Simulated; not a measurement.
# In2O3: the cell at several levels of theory, part 3 of 3

Plane waves. The steps go on from the part before.

## 4. PBEsol: cell and atoms

It starts from the cell of step 2.

Contents of input.yaml:

```yaml
crystal:
  lattice:
    - [2.7876173771, 1.6094316431, 4.9190318944]
    - [-2.7876173771, 1.6094316431, 4.9190318944]
    - [0.0, -3.2188632862, 4.9190318944]
  atoms:
    - { symbol: In, position: [0.642797116, 0.642797116, 0.642797116] }
    - { symbol: In, position: [0.857202884, 0.857202884, 0.857202884] }
    - { symbol: In, position: [0.357202884, 0.357202884, 0.357202884] }
    - { symbol: In, position: [0.142797116, 0.142797116, 0.142797116] }
    - { symbol: O, position: [0.0465672028, 0.75, 0.4534327972] }
    - { symbol: O, position: [0.75, 0.4534327972, 0.0465672028] }
    - { symbol: O, position: [0.4534327972, 0.0465672028, 0.75] }
    - { symbol: O, position: [0.9534327972, 0.25, 0.5465672028] }
    - { symbol: O, position: [0.5465672028, 0.9534327972, 0.25] }
    - { symbol: O, position: [0.25, 0.5465672028, 0.9534327972] }
kpoints:
  mp_grid: { grid: [6, 6, 6] }
hamiltonian:
  xc: pbesol
scf:
  occupations: { method: fermi_dirac, width: 0.02 }
relax:
  f_tol: 0.005
  cell: {}
output:
  write_density: true
  write_potential: true
  elf: true
  volumetric_format: npy
```

Launch:

```bash
$ dft run input.yaml --threads 4 --pin off --max-ram 6451MiB --backend cpu --events-out ev --progress --plain --runs-dir out
```

Log:

```text
Warning: RAYON_NUM_THREADS=4 ignored (pool sized by the plan → 4); use --threads N
Engine: dft, x86_64-unknown-linux-gnu
Pseudopotentials: kind: paw
Pseudopotential: In, paw, valence charge 13, recommended cutoff 420 eV (normal), In.paw
Pseudopotential: O, paw, valence charge 6, recommended cutoff 420 eV (normal), O.paw
Functional definition: PBEsol
  exchange = pbesol_x
  correlation = pbesol_c
Crystal: 10 atoms, lattice volume = 132.415 Å³
Basis set: ecut = 420 eV, 2615 PW (Γ), exchange–correlation on 80×80×80 points (8 copies of the dense FFT grid, shifted against one another)
Bands: 54, of which v1, the nominal top of the filled ones, is band 44 counted from 1 (43 counted from 0)
Symmetry: 12 space group operations
Space group: R-3c (ITA 167), of the structure as read, at distance tolerance 5.1e-5 Å
k-points: 32 of 216
Non-local potential: In, projectors of the file, l = 0: 2, l = 1: 2, l = 2: 2, l = 3: 2
Non-local potential: O, projectors of the file, l = 0: 2, l = 1: 2, l = 2: 1
PAW form: soft (Blöchl's): semilocal exchange-correlation on the pseudo side does not see the compensation charge
PAW frozen core: In, regenerated for the run's functional, and the local potential with it (the file was generated under x = pbe(κ = 0.804, μ = 0.2195149727645171), c = pbe(β = 0.06672455060314922))
PAW frozen core: O, regenerated for the run's functional, and the local potential with it (the file was generated under x = pbe(κ = 0.804, μ = 0.2195149727645171), c = pbe(β = 0.06672455060314922))
PAW one-centre angular grid: In, 590 points (default); XC on 64 Gauss nodes
PAW one-centre angular grid: O, 110 points (default); XC on 64 Gauss nodes
Initial density: superposition of atomic densities (neutral atoms: chi_scale 0, normalization atom), corrected by the library's trained network
Initial wavefunctions: pseudopotential atomic-orbital guess
Functional: x = pbesol(κ = 0.804, μ = 0.12345679012345678), c = pbesol(β = 0.046)
SCF iter   1: F=—  HF=-25467.573366 eV  |F-HF|=—  |Δ(HF+E_count)|=         —  Δρ=1.68e-2  dr2=3.08e-1  ethr=1.77e-3  ⟨swp⟩=6.2  Hψ=6920  notcnv=0  defer=4
preconditioner: auto → Resta (q_TF=auto, 2.549 Å⁻¹)  ε∞=4.7  [insulator: Δε(μ)=0.711 eV  Ē_g=15.833 eV  σ=0.020 eV  W_gap=1.00  n_scr=32 (ndim 8)  ℏωp=30.3 eV  f_vac=0.025  D(μ)=0.00/eV (n_scr^D=0)  ε∞_Penn≈4.7]
SCF iter   2: F=—  HF=-25467.491960 eV  |F-HF|=—  |Δ(HF+E_count)|=   8.14e-2  Δρ=3.25e-3  dr2=6.81e-3  ethr=3.51e-4  ⟨swp⟩=2.0  Hψ=2650  notcnv=0  defer=156
SCF iter   3: F=—  HF=-25467.490245 eV  |F-HF|=—  |Δ(HF+E_count)|=   1.71e-3  Δρ=1.21e-3  dr2=1.36e-3  ethr=7.74e-6  ⟨swp⟩=2.9  Hψ=3111  notcnv=0  defer=156
SCF iter   4: F=—  HF=-25467.490142 eV  |F-HF|=—  |Δ(HF+E_count)|=   1.03e-4  Δρ=3.54e-4  dr2=1.47e-4  ethr=1.55e-6  ⟨swp⟩=2.0  Hψ=2218  notcnv=0  defer=156
SCF iter   5: F=—  HF=-25467.490168 eV  |F-HF|=—  |Δ(HF+E_count)|=   2.60e-5  Δρ=5.25e-5  dr2=5.48e-6  ethr=1.67e-7  ⟨swp⟩=2.1  Hψ=2940  notcnv=0  defer=156
SCF iter   6: F=—  HF=-25467.490174 eV  |F-HF|=—  |Δ(HF+E_count)|=   5.80e-6  Δρ=7.97e-6  dr2=1.40e-7  ethr=6.23e-9  ⟨swp⟩=2.0  Hψ=2184  notcnv=0  defer=156
SCF iter   7: F=-25467.490174 eV  HF=-25467.490174 eV  |F-HF|=5.89e-9  |Δ(HF+E_count)|=   1.14e-7  Δρ=2.24e-6  dr2=8.47e-9  ethr=1.14e-10  ⟨swp⟩=8.1  Hψ=10607  notcnv=0
SCF 1 converged in 7 iterations: F = -25467.490174 eV  dr2 = 8.47e-9
relax step   1: F+E_penalty+E_count = -25467.49017394 eV  Δ(F+E_penalty+E_count) = +0.000e0 eV  max|allowed force component| = 7.548e-2 eV/Å  Δτ_max = 0.0000 Å  P = -5.839 GPa  Ω = 132.415 Å³  (7 SCF iters, dr2 threshold 1.00e-7 eV, accepted)
Crystal: 10 atoms, lattice volume = 126.909 Å³
Basis set: ecut = 420 eV, 2477 PW (Γ), exchange–correlation on 80×80×80 points (8 copies of the dense FFT grid, shifted against one another)
Initial density: handed on by an earlier stage of this run
Initial wavefunctions: those handed on with the density
iter 1 solved again at ethr=4.07e-5 eV; its pass at ethr=3.10e-3 eV (dr2=3.58e-2 eV) is discarded
SCF iter   1: F=—  HF=-25467.610102 eV  |F-HF|=—  |Δ(HF+E_count)|=         —  Δρ=5.56e-3  dr2=3.37e-2  ethr=4.07e-5  ⟨swp⟩=3.1  Hψ=7605  notcnv=0
preconditioner: auto → Resta (q_TF=auto, 2.567 Å⁻¹)  ε∞=4.6  [insulator: Δε(μ)=1.178 eV  Ē_g=16.206 eV  σ=0.020 eV  W_gap=1.00  n_scr=32 (ndim 8)  ℏωp=30.9 eV  f_vac=0.014  D(μ)=0.00/eV (n_scr^D=0)  ε∞_Penn≈4.6]
SCF iter   2: F=—  HF=-25467.600884 eV  |F-HF|=—  |Δ(HF+E_count)|=   9.22e-3  Δρ=1.68e-3  dr2=3.45e-3  ethr=3.83e-5  ⟨swp⟩=2.3  Hψ=2712  notcnv=0
SCF iter   3: F=—  HF=-25467.600300 eV  |F-HF|=—  |Δ(HF+E_count)|=   5.84e-4  Δρ=7.92e-4  dr2=1.03e-3  ethr=3.92e-6  ⟨swp⟩=2.2  Hψ=2949  notcnv=0
SCF iter   4: F=—  HF=-25467.600236 eV  |F-HF|=—  |Δ(HF+E_count)|=   6.42e-5  Δρ=2.33e-4  dr2=9.24e-5  ethr=1.16e-6  ⟨swp⟩=2.0  Hψ=3137  notcnv=0
SCF iter   5: F=—  HF=-25467.600266 eV  |F-HF|=—  |Δ(HF+E_count)|=   2.98e-5  Δρ=5.76e-5  dr2=3.86e-6  ethr=1.05e-7  ⟨swp⟩=2.9  Hψ=3318  notcnv=0
SCF iter   6: F=-25467.600270 eV  HF=-25467.600270 eV  |F-HF|=1.17e-7  |Δ(HF+E_count)|=   4.00e-6  Δρ=8.88e-6  dr2=1.16e-7  ethr=1.14e-9  ⟨swp⟩=9.0  Hψ=13277  notcnv=0
SCF 2 converged in 6 iterations: F = -25467.600270 eV  dr2 = 1.16e-7
  Residual-converged pass: ⟨swp⟩=1.0  Hψ=1856  notcnv=0  max |occ|·‖R‖ = 7.0e-9 eV (tolerance 1.0e-8 eV)  dr2=1.16e-7  dr2_onsite=1.60e-9  max |Δocc| = 8.3e-24
relax step   2: F+E_penalty+E_count = -25467.60027003 eV  Δ(F+E_penalty+E_count) = -1.101e-1 eV  max|allowed force component| = 4.182e-2 eV/Å  Δτ_max = 0.0070 Å  P = +1.024 GPa  Ω = 126.909 Å³  energy of the carried Pulay correction = +2.404e-2 eV  (6 SCF iters, dr2 threshold 1.00e-6 eV, accepted)
Crystal: 10 atoms, lattice volume = 127.730 Å³
Basis set: ecut = 420 eV, 2489 PW (Γ), exchange–correlation on 80×80×80 points (8 copies of the dense FFT grid, shifted against one another)
iter 1 solved again at ethr=9.75e-7 eV; its pass at ethr=3.10e-3 eV (dr2=8.58e-4 eV) is discarded
SCF iter   1: F=—  HF=-25467.599667 eV  |F-HF|=—  |Δ(HF+E_count)|=         —  Δρ=9.32e-4  dr2=8.56e-4  ethr=9.75e-7  ⟨swp⟩=2.8  Hψ=7540  notcnv=0
preconditioner: auto → Resta (q_TF=auto, 2.564 Å⁻¹)  ε∞=4.7  [insulator: Δε(μ)=1.102 eV  Ē_g=16.125 eV  σ=0.020 eV  W_gap=1.00  n_scr=32 (ndim 8)  ℏωp=30.8 eV  f_vac=0.018  D(μ)=0.00/eV (n_scr^D=0)  ε∞_Penn≈4.7]
SCF iter   2: F=—  HF=-25467.599438 eV  |F-HF|=—  |Δ(HF+E_count)|=   2.29e-4  Δρ=3.38e-4  dr2=1.11e-4  ethr=9.73e-7  ⟨swp⟩=2.7  Hψ=2850  notcnv=0
SCF iter   3: F=—  HF=-25467.599417 eV  |F-HF|=—  |Δ(HF+E_count)|=   2.11e-5  Δρ=1.46e-4  dr2=3.09e-5  ethr=1.26e-7  ⟨swp⟩=2.2  Hψ=2896  notcnv=0
SCF iter   4: F=—  HF=-25467.599414 eV  |F-HF|=—  |Δ(HF+E_count)|=   3.04e-6  Δρ=4.02e-5  dr2=3.02e-6  ethr=3.51e-8  ⟨swp⟩=2.4  Hψ=3161  notcnv=0
SCF iter   5: F=-25467.599415 eV  HF=-25467.599415 eV  |F-HF|=1.19e-7  |Δ(HF+E_count)|=   5.68e-7  Δρ=1.08e-5  dr2=1.44e-7  ethr=1.14e-9  ⟨swp⟩=9.0  Hψ=11893  notcnv=0
SCF 3 converged in 5 iterations: F = -25467.599415 eV  dr2 = 1.44e-7
  Residual-converged pass: ⟨swp⟩=1.0  Hψ=1857  notcnv=0  max |occ|·‖R‖ = 7.1e-9 eV (tolerance 1.0e-8 eV)  dr2=1.44e-7  dr2_onsite=2.59e-9  max |Δocc| = 2.3e-22
relax step   3: F+E_penalty+E_count = -25467.59941497 eV  Δ(F+E_penalty+E_count) = +8.551e-4 eV  max|allowed force component| = 1.089e-2 eV/Å  Δτ_max = 0.0032 Å  P = -0.070 GPa  Ω = 127.730 Å³  energy of the carried Pulay correction = +2.040e-2 eV  (5 SCF iters, dr2 threshold 1.00e-6 eV, accepted)
[... 8 lines left out ...]
relax step   4: F+E_penalty+E_count = -25467.59964919 eV  Δ(F+E_penalty+E_count) = -2.342e-4 eV  max|allowed force component| = 4.461e-3 eV/Å  Δτ_max = 0.0006 Å  P = -0.009 GPa  Ω = 127.683 Å³  energy of the carried Pulay correction = +2.060e-2 eV  (4 SCF iters, dr2 threshold 2.03e-8 eV, accepted)
[... 9 lines left out ...]
relax step   5: F+E_penalty+E_count = -25467.58216200 eV  Δ(F+E_penalty+E_count) = +1.749e-2 eV  max|allowed force component| = 5.556e-3 eV/Å  Δτ_max = 0.0000 Å  P = -0.211 GPa  Ω = 127.683 Å³  stress off target by 2.14e-1 GPa  SCF on the basis re-selected at this cell (its energy is not comparable with the rows above)  (6 SCF iters)
[... 10 lines left out ...]
relax step   6: F+E_penalty+E_count = -25467.58315086 eV  Δ(F+E_penalty+E_count) = -9.889e-4 eV  max|allowed force component| = 1.147e-3 eV/Å  Δτ_max = 0.0010 Å  P = +0.025 GPa  Ω = 127.492 Å³  energy of the carried Pulay correction = +8.707e-4 eV  (5 SCF iters, dr2 threshold 1.14e-7 eV, accepted)
[... 8 lines left out ...]
relax step   7: F+E_penalty+E_count = -25467.58304807 eV  Δ(F+E_penalty+E_count) = +1.028e-4 eV  max|allowed force component| = 2.712e-4 eV/Å  Δτ_max = 0.0001 Å  P = +0.000 GPa  Ω = 127.515 Å³  energy of the carried Pulay correction = +7.622e-4 eV  (4 SCF iters, dr2 threshold 7.61e-9 eV, accepted)
iter 1 solved again at ethr=8.66e-9 eV; its pass at ethr=3.10e-3 eV (dr2=7.62e-6 eV) is discarded
SCF iter   1: F=—  HF=-25467.582316 eV  |F-HF|=—  |Δ(HF+E_count)|=         —  Δρ=1.20e-5  dr2=2.83e-8  ethr=8.66e-9  ⟨swp⟩=4.1  Hψ=12553  notcnv=0
preconditioner: auto → Resta (q_TF=auto, 2.565 Å⁻¹)  ε∞=4.7  [insulator: Δε(μ)=1.115 eV  Ē_g=16.141 eV  σ=0.020 eV  W_gap=1.00  n_scr=32 (ndim 8)  ℏωp=30.8 eV  f_vac=0.017  D(μ)=0.00/eV (n_scr^D=0)  ε∞_Penn≈4.7]
SCF iter   2: F=—  HF=-25467.582318 eV  |F-HF|=—  |Δ(HF+E_count)|=   2.17e-6  Δρ=5.87e-6  dr2=8.26e-9  ethr=3.21e-11  ⟨swp⟩=2.0  Hψ=3134  notcnv=0
SCF iter   3: F=—  HF=-25467.582318 eV  |F-HF|=—  |Δ(HF+E_count)|=   9.00e-9  Δρ=1.85e-6  dr2=1.10e-9  ethr=9.39e-12  ⟨swp⟩=2.0  Hψ=2137  notcnv=0
SCF iter   4: F=-25467.582318 eV  HF=-25467.582318 eV  |F-HF|=4.37e-11  |Δ(HF+E_count)|=  6.62e-10  Δρ=1.82e-7  dr2=5.91e-11  ethr=1.00e-12  ⟨swp⟩=4.1  Hψ=8724  notcnv=0
SCF 8 converged in 4 iterations: F = -25467.582318 eV  dr2 = 5.91e-11
relax step   8: F+E_penalty+E_count = -25467.58231798 eV  Δ(F+E_penalty+E_count) = +7.301e-4 eV  max|allowed force component| = 2.498e-4 eV/Å  Δτ_max = 0.0000 Å  P = -0.005 GPa  Ω = 127.515 Å³  stress off target by 9.73e-3 GPa  SCF on the basis re-selected at this cell (its energy is not comparable with the rows above)  (4 SCF iters)
basis re-selected at this cell: Δ(F+E_penalty+E_count) = +7.301e-4 eV, ΔP = -0.005 GPa vs the last step (what re-selecting the basis moved, of the pressure what is left beyond the Pulay correction that the steps carried, after the strain that the cell walked since its last selection, with what the two solves' SCF thresholds leave and, on support functions, any second-order correction that the steps lacked; it is no measure of the basis error at this ecutwfc). This SCF's stress stands 9.73e-3 GPa from its target on what of the cell is left free (relax.cell.stress_tol is 5.00e-2 GPa) and its largest allowed force component is 2.50e-4 eV/Å (relax.f_tol is 5.00e-3 eV/Å): within both
SCF converged after 4 iterations
Free energy (F): -25467.582318 eV
Harris-Foulkes:  -25467.582318 eV  (|F-HF|=4.37e-11)
Internal energy: -25467.582318 eV  (E = F + TS)
E sigma→0 (E₀):  -25467.582318 eV
Fermi energy:    9.265718 eV
--- Per-component energies (eV) ---
  E_band       = 16.161824
  E_kinetic    = 2029.190466
  E_local      = -5894.591597  (includes V_loc(G=0)·N_el)
  E_nonlocal   = 1780.309842
  E_hartree    = 2257.568959
  E_xc         = -1284.363910
  E_vxc        = -953.446866  (∫ρ·V_xc dr)
  E_paw        = -17273.591907  (= ΣΔE_a)
  E_vpaw       = -1460.452597  (= ΣTr[D̂ρ^β])
  E_aug_tail   = 0.014318  (compensation charges beyond the density's cutoff)
  E_ewald      = -7083.273826
  E_core_change = 1.155337  (= ΣΔE_core)
  E_smearing   = -0.000000  (= −TS)
  E_closure    = 0.000000  (closes the sum)
  Σ components = -25467.582318   (vs F -25467.582318, Δ=0.00e0)
--- Forces (eV/Å), atoms counted from 1 ---
  atom   1  In    -0.00000000     0.00000000     0.00024984
  atom   2  In    -0.00000000     0.00000000    -0.00024984
  atom   3  In     0.00000000    -0.00000000    -0.00024984
  atom   4  In     0.00000000    -0.00000000     0.00024984
  atom   5  O      0.00006909     0.00011967     0.00000000
  atom   6  O      0.00006909    -0.00011967    -0.00000000
  atom   7  O     -0.00013818    -0.00000000     0.00000000
  atom   8  O     -0.00006909    -0.00011967    -0.00000000
  atom   9  O      0.00013818     0.00000000    -0.00000000
  atom  10  O     -0.00006909     0.00011967     0.00000000
  max |Σ_I F_I| component: 4.62e-18 eV/Å
--- Stress (GPa, compression-positive) ---
       -0.002216      -0.000000      -0.000000
       -0.000000      -0.002216       0.000000
       -0.000000       0.000000      -0.009725
  P = ⅓ Tr σ = -0.0047 GPa (-0.047 kbar)
--- Band table (eV; the first three rows and the last of 32) ---
  k-point 0: bands = ["-8.8555", "-7.9503", "-7.9503", "-7.7374", "-7.7374", "-7.6503", "-3.5921", "-3.5921", "-3.4389", "-3.4346", "-3.4346", "-3.3043", "-3.2797", "-3.2797", "-3.2362", "-3.2362", "-3.1824", "-3.1824", "-3.0663", "-3.0638", "-3.0638", "-3.0518", "-2.7678", "-2.7678", "-2.0583", "-2.0583", "2.9927", "3.3376", "4.6178", "4.6178", "5.3426", "5.6720", "6.0101", "6.0101", "6.1863", "7.9080", "7.9080", "8.1794", "8.2961", "8.2961", "8.4161", "8.4161", "8.6286", "8.6286", "9.7945", "14.0435", "14.7901", "15.7945", "17.7293", "17.7293", "17.8484", "18.0588", "18.3780", "18.3780"]
  k-point 1: bands = ["-8.7779", "-7.9414", "-7.9353", "-7.8077", "-7.7538", "-7.6758", "-3.5754", "-3.5617", "-3.4625", "-3.4427", "-3.4132", "-3.3222", "-3.2683", "-3.2633", "-3.2556", "-3.2395", "-3.1939", "-3.1802", "-3.0877", "-3.0615", "-3.0603", "-2.9800", "-2.7943", "-2.7511", "-2.1743", "-2.0961", "3.1111", "3.3319", "4.2929", "4.9879", "5.1470", "5.8316", "6.1495", "6.4132", "6.6257", "7.1179", "7.7784", "7.8192", "8.1699", "8.1838", "8.4051", "8.4711", "8.4798", "8.6227", "10.6987", "14.3572", "14.6507", "15.5141", "16.7401", "17.2888", "18.0920", "18.1626", "18.9054", "18.9629"]
  k-point 2: bands = ["-8.5672", "-8.0081", "-7.9083", "-7.8911", "-7.7984", "-7.7401", "-3.5525", "-3.5130", "-3.4581", "-3.4344", "-3.3887", "-3.3428", "-3.3064", "-3.2855", "-3.2478", "-3.2385", "-3.1869", "-3.1639", "-3.1265", "-3.0627", "-3.0551", "-2.9061", "-2.7608", "-2.7040", "-2.4027", "-2.2309", "3.3619", "3.5867", "3.8527", "5.0343", "5.5656", "5.9759", "6.1393", "6.6150", "7.0001", "7.1235", "7.4084", "7.4660", "8.0035", "8.0413", "8.0680", "8.1461", "8.5422", "8.6794", "12.1242", "14.4194", "14.5483", "14.8153", "16.3562", "16.9240", "17.8432", "18.4914", "18.6391", "18.8285"]
  k-point 31: bands = ["-8.2912", "-8.2912", "-7.8463", "-7.8463", "-7.8463", "-7.8463", "-3.4889", "-3.4889", "-3.4732", "-3.4732", "-3.4732", "-3.4732", "-3.3022", "-3.3022", "-3.3022", "-3.3022", "-3.0802", "-3.0802", "-3.0802", "-3.0802", "-2.9615", "-2.9615", "-2.5002", "-2.5002", "-2.5002", "-2.5002", "3.6410", "3.6410", "5.0289", "5.0289", "5.7418", "5.7418", "5.7418", "5.7418", "6.6681", "6.6681", "7.5731", "7.5731", "7.5731", "7.5731", "8.4849", "8.4849", "8.4849", "8.4849", "12.9478", "12.9478", "15.7048", "15.7048", "16.8031", "16.8031", "18.2583", "18.2583", "18.2583", "18.2583"]
--- Relaxed structure (6 steps of the walk, 6 accepted, 2 SCFs on fresh bases) ---
  F+E_penalty+E_count = -25467.58231798 eV   max|allowed force component| = 2.498e-4 eV/Å   (the final SCF, on the basis selected at the relaxed cell)
  cell:  # Å, volume = 127.5148 Å³
    - [2.7562258066599865, 1.5913077114225365, 4.8455206928060965]
    - [-2.7562258066599865, 1.5913077114225365, 4.8455206928060965]
    - [6.914501371975486e-33, -3.1826154228450734, 4.8455206928060965]
  atoms:
    - { symbol: In, position: [0.6425443905199101, 0.6425443905199101, 0.6425443905199101] }
    - { symbol: In, position: [0.85745560948009, 0.85745560948009, 0.8574556094800898] }
    - { symbol: In, position: [0.35745560948008986, 0.35745560948008986, 0.3574556094800898] }
    - { symbol: In, position: [0.14254439051991016, 0.14254439051991016, 0.14254439051991016] }
    - { symbol: O, position: [0.04586660358618738, 0.75, 0.4541333964138126] }
    - { symbol: O, position: [0.75, 0.45413339641381273, 0.04586660358618744] }
    - { symbol: O, position: [0.4541333964138127, 0.04586660358618738, 0.7499999999999999] }
    - { symbol: O, position: [0.9541333964138123, 0.24999999999999994, 0.5458666035861873] }
    - { symbol: O, position: [0.5458666035861873, 0.9541333964138123, 0.25] }
    - { symbol: O, position: [0.24999999999999994, 0.5458666035861872, 0.9541333964138125] }
```

It took 58 s on 4 threads of Intel Xeon at 2.50GHz (Skylake/Cascade Lake), shared host; peak memory 0.65 GiB.

The steps:

```tsv
step	energy change (meV/atom)	largest force (eV/Å)	pressure (GPa)	volume (Å³/atom)
1	0.0	0.0755	-5.84	13.241
2	-11.0	0.0418	1.02	12.691
3	-10.9	0.0109	-0.07	12.773
4	-10.9	0.0045	-0.01	12.768
5	-9.2	0.0056	-0.21	12.768
6	-9.3	0.0011	0.03	12.749
7	-9.3	0.0003	0.00	12.751
8	-9.2	0.0003	0.00	12.751
```

Steps 5, 8 solve the same cell on a plane-wave basis chosen anew, so the energy can jump there without a move.

The table lists every geometry solved, with passes on a fresh basis, whose energies don't compare exactly with the rows above.

|  | before | after | change |
| --- | --- | --- | --- |
| a (Å) | 5.575 | 5.512 | -1.13 % |
| c (Å) | 14.757 | 14.537 | -1.49 % |
| volume (Å³/atom) | 13.241 | 12.751 | -3.70 % |
| shortest distance (Å) | 2.156 | 2.131 | -1.16 % |
| space group | R-3c | R-3c | same |

## 5. All levels compared

This closing draws on all 3 parts.

| level | a (Å) | c (Å) | volume (Å³/atom) | space group | SCF geometries |
| --- | --- | --- | --- | --- | --- |
| PBE | 5.575 | 14.757 | 13.241 | R-3c | 8 |
| r2SCAN | 5.508 | 14.560 | 12.751 | R-3c | 6 |
| PBEsol | 5.512 | 14.537 | 12.751 | R-3c | 8 |

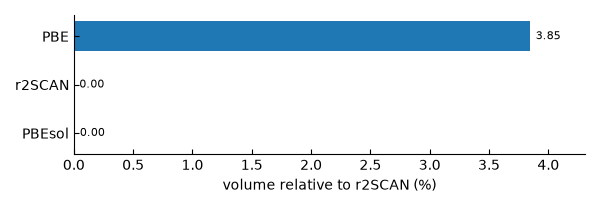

Relaxed volume of each level against r2SCAN.

In words: From the start to the first minimum the volume moved by +3.3 %. The volume spreads over 3.8 % between the levels.
